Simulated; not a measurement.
# Is BP (F-43m) stable when the ions move?

How do the phonons of BP change with temperature at fixed cell?

Main program and level: unnamed code; DFT PBE, scalar-relativistic, plane waves, PAW; PAW set soft_1.

### Step 1. The starting structure

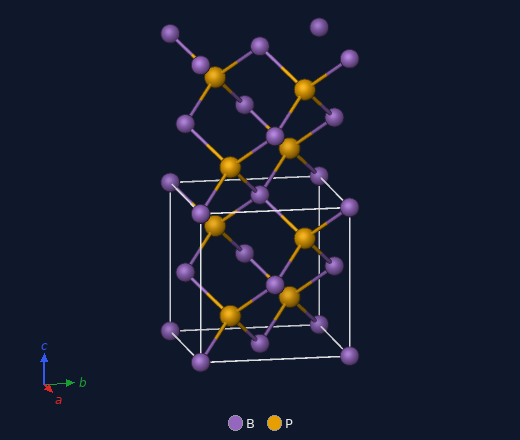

Start, viewed slightly off an axis; boron purple, phosphorus orange. 1×1×2 cells are drawn. This picture shows the conventional cell, with its axes. Bonds to atoms that aren't drawn are left out. Some periodic images of atoms are drawn too.

### Step 2. Probe on a coarse mesh

A cheap single point shows whether the cell is a metal or an insulator and how far it is from rest; that sets the k-mesh and the occupations of what follows.

Contents of input.yaml:

```yaml
crystal:
  lattice:
    - [0.0, 2.269, 2.269]
    - [2.269, 0.0, 2.269]
    - [2.269, 2.269, 0.0]
  atoms:
    - { symbol: B, position: [0.0, 0.0, 0.0] }
    - { symbol: P, position: [0.25, 0.25, 0.25] }
kpoints:
  mp_grid: { grid: [6, 6, 6] }
hamiltonian:
  xc: pbe
  pseudopotentials: { kind: paw, paw: { folder: soft_1 } }
scf:
  occupations: { method: gaussian, width: 0.1 }
  lower_state_search: "off"
output:
  forces: true
  stress: true
  eigenvalues: true
```

Launch:

```
$ dft run input.yaml --threads 8 --pin off --max-ram 16384MiB --backend cpu --events-out ev --progress --plain --runs-dir out
```

Numbers of over 12 decimals in the logs are rounded to 6 here.

Log:

```text
Engine: dft, aarch64-unknown-linux-gnu
Pseudopotentials: kind: paw
Pseudopotential: B, paw, valence charge 3, recommended cutoff 420 eV (normal), soft_1/B.paw
Pseudopotential: P, paw, valence charge 5, recommended cutoff 420 eV (normal), soft_1/P.paw
Functional definition: PBE
  parameter kappa = 0.804
  parameter beta = 0.066725
  exchange = pbe_x(kappa = kappa, mu = beta*pi^2/3)
  correlation = pbe_c(beta = beta)
Crystal: 2 atoms, lattice volume = 23.363 Å³
Basis set: ecut = 420 eV, 459 PW (Γ), exchange–correlation on 48×48×48 points (8 copies of the dense FFT grid, shifted against one another)
Bands: 8, of which v1, the nominal top of the filled ones, is band 4 counted from 1 (3 counted from 0)
Symmetry: 24 space group operations
Space group: F-43m (ITA 216), of the structure as read, at distance tolerance 2.9e-5 Å
k-points: 16 of 216 (time reversal used)
Non-local potential: B, projectors of the file, l = 0: 2, l = 1: 2, l = 2: 1
Non-local potential: P, projectors of the file, l = 0: 2, l = 1: 2, l = 2: 1
PAW form: soft (Blöchl's): semilocal exchange-correlation on the pseudo side does not see the compensation charge
PAW one-centre angular grid: B, 110 points (default); XC on 64 Gauss nodes
PAW one-centre angular grid: P, 110 points (default); XC on 64 Gauss nodes
Initial density: superposition of atomic densities (chi_scale 0.1, normalization cell, long waves kept (reshape's long-wave potential 0.00 eV rms))
Initial wavefunctions: pseudopotential atomic-orbital guess
Functional: x = pbe(κ = 0.804, μ = 0.219515), c = pbe(β = 0.066725)
SCF iter   1: F=—  HF=-913.144769 eV  |F-HF|=—  |Δ(HF+E_count)|=         —  Δρ=9.17e-2  dr2=2.21e0  ethr=3.10e-3  ⟨swp⟩=6.1  Hψ=1156  notcnv=0
preconditioner: auto → none  [insulator: Δε(μ)=2.048 eV  Ē_g=12.935 eV  σ=0.100 eV  W_gap=1.00  n_scr=0 (ndim 8)  ℏωp=21.7 eV  f_vac=0.000  D(μ)=0.00/eV (n_scr^D=0)  ε∞_Penn≈3.8]
SCF iter   2: F=—  HF=-912.472263 eV  |F-HF|=—  |Δ(HF+E_count)|=   6.73e-1  Δρ=3.05e-2  dr2=1.64e-1  ethr=3.10e-3  ⟨swp⟩=3.1  Hψ=401  notcnv=0
SCF iter   3: F=—  HF=-912.433717 eV  |F-HF|=—  |Δ(HF+E_count)|=   3.85e-2  Δρ=1.23e-2  dr2=2.25e-2  ethr=2.05e-3  ⟨swp⟩=3.0  Hψ=252  notcnv=0
SCF iter   4: F=—  HF=-912.430363 eV  |F-HF|=—  |Δ(HF+E_count)|=   3.35e-3  Δρ=1.43e-3  dr2=2.30e-4  ethr=2.82e-4  ⟨swp⟩=1.7  Hψ=165  notcnv=0
SCF iter   5: F=—  HF=-912.430435 eV  |F-HF|=—  |Δ(HF+E_count)|=   7.27e-5  Δρ=1.15e-4  dr2=1.71e-6  ethr=2.88e-6  ⟨swp⟩=2.1  Hψ=187  notcnv=0
SCF iter   6: F=—  HF=-912.430438 eV  |F-HF|=—  |Δ(HF+E_count)|=   2.15e-6  Δρ=1.17e-5  dr2=3.30e-8  ethr=1.25e-9  ⟨swp⟩=7.6  Hψ=777  notcnv=0
SCF iter   7: F=-912.430438 eV  HF=-912.430438 eV  |F-HF|=5.68e-11  |Δ(HF+E_count)|=   1.35e-8  Δρ=9.92e-7  dr2=2.26e-10  ethr=4.13e-10  ⟨swp⟩=2.4  Hψ=461  notcnv=0
SCF 1 converged in 7 iterations: F = -912.430438 eV  dr2 = 2.26e-10
  greatest PAW one-centre occupation: 0.765 electrons in one spin orbital (limit 2), on the P atom at site 1 (counted from 0), in its partial waves of l = 0
SCF converged after 7 iterations
Free energy (F): -912.430438 eV
Harris-Foulkes:  -912.430438 eV  (|F-HF|=5.68e-11)
Internal energy: -912.430438 eV  (E = F + TS)
E sigma→0 (E₀):  -912.430438 eV
Fermi energy:    9.916387 eV
--- Per-component energies (eV) ---
  E_band       = 22.074138
  E_kinetic    = 120.763722
  E_local      = -61.644332  (includes V_loc(G=0)·N_el)
  E_nonlocal   = 39.856960
  E_hartree    = 17.195079
  E_xc         = -106.841230
  E_vxc        = -101.108234  (∫ρ·V_xc dr)
  E_paw        = -636.269123  (= ΣΔE_a)
  E_vpaw       = -10.184053  (= ΣTr[D̂ρ^β])
  E_aug_tail   = 0.000006  (compensation charges beyond the density's cutoff)
  E_ewald      = -285.491518
  E_smearing   = -0.000000  (= −TS)
  E_closure    = -0.000000  (closes the sum)
  Σ components = -912.430438   (vs F -912.430438, Δ=0.00e0)
--- Forces (eV/Å), atoms counted from 1 ---
  atom   1  B      0.00000000     0.00000000     0.00000000
  atom   2  P     -0.00000000    -0.00000000     0.00000000
  max |Σ_I F_I| component: 2.04e-16 eV/Å
--- Stress (GPa, compression-positive) ---
        1.245221      -0.000000      -0.000000
        0.000000       1.245221       0.000000
       -0.000000       0.000000       1.245221
  P = ⅓ Tr σ = 1.2452 GPa (12.452 kbar)
--- Band table (eV; the first three rows and the last of 16) ---
  k-point 0: bands = ["-6.2085", "9.2498", "9.2498", "9.2498", "12.6514", "12.6514", "12.6514", "16.6197"]
  k-point 1: bands = ["-5.7108", "6.4151", "8.5855", "8.5855", "13.2665", "13.5536", "13.5536", "17.9068"]
  k-point 2: bands = ["-4.2939", "2.5201", "7.7821", "7.7821", "13.1418", "14.1021", "14.1021", "19.3504"]
  k-point 15: bands = ["-1.1550", "1.0269", "3.9507", "4.0749", "13.0749", "13.6940", "18.3482", "19.0128"]
```

Run time: 0.85 s. Hardware: 8 threads of Arm Neoverse V1, shared host; peak memory 0.25 GiB; 1.9 s of CPU time.

Reading the cycles: dr2 is the Hartree energy of the density residual (eV), the measure of convergence; HF is the Harris–Foulkes estimate of the energy, which meets the free energy F at convergence.

A gap read on the k-mesh alone can miss the band edges.

This step gave:

```
pressure          : 1.245 GPa
gap on the k-mesh : 1.333 eV
volume per atom   : 11.68 Å³/atom
```

The start is under 1.2 GPa at this level and looks like an insulator or semiconductor on this mesh.

### Step 3. Finding the static equilibrium

Phonons are second derivatives about a minimum, so cell and atoms are relaxed first, inside the symmetry of the start.

input.yaml, the sections that differ from step 2:

```yaml
kpoints:
  mp_grid: { grid: [10, 10, 10] }
scf:
  occupations: { method: gaussian, width: 0.02 }
  lower_state_search: "off"
relax:
  adjacent_minimum: "off"
  f_tol: 0.005
  max_steps: 80
  cell: { stress_tol: 0.05 }
# crystal, hamiltonian, output: as in step 2
```

Log:

```text
[...]
Crystal: 2 atoms, lattice volume = 23.363 Å³
Basis set: ecut = 420 eV, 459 PW (Γ), exchange–correlation on 48×48×48 points (8 copies of the dense FFT grid, shifted against one another)
Bands: 8, of which v1, the nominal top of the filled ones, is band 4 counted from 1 (3 counted from 0)
Symmetry: 24 space group operations
[...]
k-points: 47 of 1000 (time reversal used)
[...]
SCF iter   1: F=—  HF=-913.156519 eV  |F-HF|=—  |Δ(HF+E_count)|=         —  Δρ=9.14e-2  dr2=2.19e0  ethr=3.10e-3  ⟨swp⟩=6.3  Hψ=3554  notcnv=0
[...]
SCF iter   7: F=-912.447502 eV  HF=-912.447502 eV  |F-HF|=1.00e-10  |Δ(HF+E_count)|=   2.68e-9  Δρ=1.40e-6  dr2=4.22e-10  ethr=6.79e-10  ⟨swp⟩=2.3  Hψ=1342  notcnv=0
SCF 1 converged in 7 iterations: F = -912.447502 eV  dr2 = 4.22e-10
[...]
relax step   1: F+E_penalty+E_count = -912.44750164 eV  Δ(F+E_penalty+E_count) = +0.000e0 eV  max|allowed force component| = 2.776e-16 eV/Å  Δτ_max = 0.0000 Å  P = +1.117 GPa  Ω = 23.363 Å³  (7 SCF iters, dr2 threshold 1.00e-7 eV, accepted)
Crystal: 2 atoms, lattice volume = 23.451 Å³
[...]
iter 1 solved again at ethr=1.72e-6 eV; its pass at ethr=3.10e-3 eV (dr2=1.38e-4 eV) is discarded
[...]
SCF iter   4: F=-912.447902 eV  HF=-912.447902 eV  |F-HF|=1.05e-8  |Δ(HF+E_count)|=   5.94e-8  Δρ=8.86e-6  dr2=1.05e-8  ethr=2.50e-9  ⟨swp⟩=6.8  Hψ=2099  notcnv=0
SCF 2 converged in 4 iterations: F = -912.447902 eV  dr2 = 1.05e-8
[...]
relax step   2: F+E_penalty+E_count = -912.44790214 eV  Δ(F+E_penalty+E_count) = -4.005e-4 eV  max|allowed force component| = 1.249e-16 eV/Å  Δτ_max = 0.0000 Å  P = +0.497 GPa  Ω = 23.451 Å³  energy of the carried Pulay correction = -3.994e-5 eV  (4 SCF iters, dr2 threshold 2.00e-7 eV, accepted)
Crystal: 2 atoms, lattice volume = 23.521 Å³
[...]
SCF iter   4: F=-912.447980 eV  HF=-912.447980 eV  |F-HF|=8.39e-9  |Δ(HF+E_count)|=   1.20e-8  Δρ=7.56e-6  dr2=7.70e-9  ethr=2.50e-9  ⟨swp⟩=6.3  Hψ=2017  notcnv=0
SCF 3 converged in 4 iterations: F = -912.447980 eV  dr2 = 7.70e-9
relax step   3: F+E_penalty+E_count = -912.44798050 eV  Δ(F+E_penalty+E_count) = -7.836e-5 eV  max|allowed force component| = 6.939e-17 eV/Å  Δτ_max = 0.0000 Å  P = +0.005 GPa  Ω = 23.521 Å³  energy of the carried Pulay correction = -7.203e-5 eV  (4 SCF iters, dr2 threshold 2.00e-7 eV, accepted)
[...]
SCF iter   1: F=—  HF=-912.448050 eV  |F-HF|=—  |Δ(HF+E_count)|=         —  Δρ=1.32e-5  dr2=1.25e-8  ethr=2.29e-6  ⟨swp⟩=2.6  Hψ=4635  notcnv=0
eigensolver tolerance schedule: the retry pair's looser diagonalisation over-reported the residual by 14645.76 of it (diagonalisation noise at an unbounded share of the residual, at the tolerance the schedule requests for it); recorded, not acted on — ethr = c·dr2/N_el stays at c = 1.0e-1
[...]
SCF iter   2: F=—  HF=-912.448049 eV  |F-HF|=—  |Δ(HF+E_count)|=   6.11e-7  Δρ=6.88e-6  dr2=3.65e-9  ethr=1.57e-10  ⟨swp⟩=3.5  Hψ=746  notcnv=0
[...]
SCF iter   5: F=-912.448049 eV  HF=-912.448049 eV  |F-HF|=1.14e-12  |Δ(HF+E_count)|=  5.00e-12  Δρ=6.75e-8  dr2=3.26e-13  ethr=1.00e-12  ⟨swp⟩=6.7  Hψ=1936  notcnv=0
SCF 4 converged in 5 iterations: F = -912.448049 eV  dr2 = 3.26e-13
relax step   4: F+E_penalty+E_count = -912.44804938 eV  Δ(F+E_penalty+E_count) = -6.888e-5 eV  max|allowed force component| = 9.714e-17 eV/Å  Δτ_max = 0.0000 Å  P = +0.010 GPa  Ω = 23.521 Å³  stress off target by 1.00e-2 GPa  SCF on the basis re-selected at this cell (its energy is not comparable with the rows above)  (5 SCF iters)
basis re-selected at this cell: Δ(F+E_penalty+E_count) = -6.888e-5 eV, ΔP = +0.005 GPa vs the last step (what re-selecting the basis moved, of the pressure what is left beyond the Pulay correction that the steps carried, after the strain that the cell walked since its last selection, with what the two solves' SCF thresholds leave and, on support functions, any second-order correction that the steps lacked; it is no m [...]
SCF converged after 5 iterations
Free energy (F): -912.448049 eV
[...]
Internal energy: -912.448049 eV  (E = F + TS)
E sigma→0 (E₀):  -912.448049 eV
Fermi energy:    9.778108 eV
[...]
--- Stress (GPa, compression-positive) ---
        0.010039       0.000000       0.000000
        0.000000       0.010039       0.000000
        0.000000       0.000000       0.010039
  P = ⅓ Tr σ = 0.0100 GPa (0.100 kbar)
--- Band table (eV; the first three rows and the last of 47) ---
[...]
--- Relaxed structure (3 steps of the walk, 3 accepted, 1 SCFs on fresh bases) ---
  F+E_penalty+E_count = -912.44804938 eV   max|allowed force component| = 9.714e-17 eV/Å   (the final SCF, on the basis selected at the relaxed cell)
  cell:  # Å, volume = 23.5213 Å³
    - [0, 2.274106, 2.274106]
    - [2.274106, 0, 2.274106]
    - [2.274106, 2.274106, 0]
  atoms:
    - { symbol: B, position: [0, 0, 0] }
    - { symbol: P, position: [0.25, 0.25, 0.25] }
```

It took 1.2 s on 8 threads; peak memory 0.3 GiB; 7.1 s of CPU time.

Relaxation path:

```tsv
step	energy less that of the first step (eV)	largest force component (eV/Å)	pressure (GPa)	volume (Å³)
1	0.0000	0.0000	1.12	23.36
2	-0.0004	0.0000	0.50	23.45
3	-0.0005	0.0000	0.01	23.52
4*	-0.0005	0.0000	0.01	23.52
```

Relaxation steps marked * repeat the geometry before them on a plane-wave basis chosen anew for their cell, so energy and pressure can jump there.

Forces are held to the 24 operations that the run works with; a distortion that breaks them can't arise in this run.

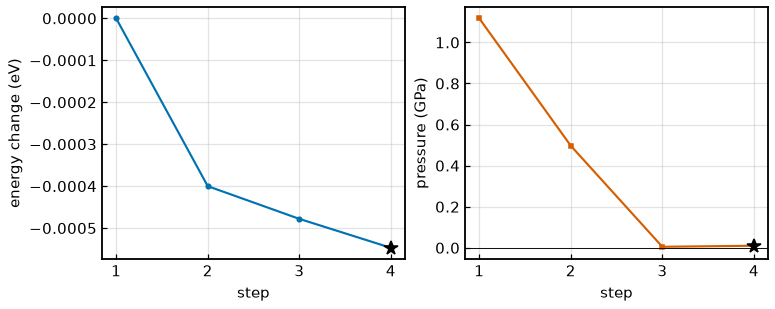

Energy and pressure along the relaxation. Stars mark steps on a basis chosen anew.

```tsv
conventional cell, symmetrised	before	after	change
a (Å)	4.538	4.548	+0.2 %
b (Å)	4.538	4.548	+0.2 %
c (Å)	4.538	4.548	+0.2 %
volume (Å³/atom)	11.68	11.76	+0.7 %
```

Final coordinates:

```
B P
1.0
     0.00000    2.27411    2.27411
     2.27411    0.00000    2.27411
     2.27411    2.27411    0.00000
B P
1 1
Cartesian
  0.0000 0.0000 0.0000
  1.1371 1.1371 1.1371
```

Numbers from this step:

* pressure: 0.01004 GPa
* gap on the k-mesh: 1.252 eV
* volume per atom: 11.76 Å³/atom

The relaxation ends with a pressure of 0.01 GPa.

### Step 4. Tight relaxation

The thresholds are tightened for a last relaxation ahead of the phonons, and where mesh or smearing change with them the cell follows.

input.yaml, the sections that differ from step 3:

```yaml
crystal:
  lattice:
    - [0.0, 2.2741055202, 2.2741055202]
    - [2.2741055202, 0.0, 2.2741055202]
    - [2.2741055202, 2.2741055202, 0.0]
  atoms:
    - { symbol: B, position: [0.0, 0.0, 0.0] }
    - { symbol: P, position: [0.25, 0.25, 0.25] }
kpoints:
  mp_grid: { grid: [12, 12, 12] }
scf:
  occupations: { method: fixed }
  lower_state_search: "off"
relax:
  adjacent_minimum: "off"
  f_tol: 0.001
  max_steps: 60
  cell: { stress_tol: 0.01 }
# hamiltonian, output: as in step 3
```

Log:

```text
[...]
Crystal: 2 atoms, lattice volume = 23.521 Å³
Basis set: ecut = 420 eV, 459 PW (Γ), exchange–correlation on 48×48×48 points (8 copies of the dense FFT grid, shifted against one another)
Bands: 8, of which v1, the nominal top of the filled ones, is band 4 counted from 1 (3 counted from 0)
Symmetry: 24 space group operations
[...]
k-points: 72 of 1728 (time reversal used)
[...]
P = ⅓ Tr σ = 0.0079 GPa (0.079 kbar)
--- Band table (eV; the first three rows and the last of 72) ---
[...]
--- Relaxed structure (1 steps of the walk, 1 accepted, 1 SCFs on fresh bases) ---
[...]
cell:  # Å, volume = 23.5213 Å³
    - [0.0, 2.2741055202, 2.2741055202]
    - [2.2741055202, 0.0, 2.2741055202]
    - [2.2741055202, 2.2741055202, 0.0]
  atoms:
    - { symbol: B, position: [0.0, 0.0, 0.0] }
    - { symbol: P, position: [0.25, 0.25, 0.25] }
[key lines of the parts left out:]
SCF converged after 5 iterations
Free energy (F): -912.448315 eV
Fermi energy:    9.151895 eV
```

Elapsed: 0.97 s, on 8 threads; peak memory 0.3 GiB; 5.7 s of CPU time.

Little changed from the start: no atom moved by 0.005 Å and no cell edge by 0.1 %.

This step gave:

```
pressure          : 0.007936 GPa
gap on the k-mesh : 1.249 eV
```

The residual pressure is 0.0079 GPa, small enough for phonons.

(Continued in part 2 of 2.)

[Logs are printed without paths, hosts, clocks, repeated set-up lines and the standing remarks that a program may print on its own settings, such as how far it seeks lower states.]

[Hosts, paths, dates, database ids (printed as entryN), source tags and the programs' standing remarks are cut or masked in the printed files.]

[A step with changed settings may run another functional than the one named; its input shows which.]
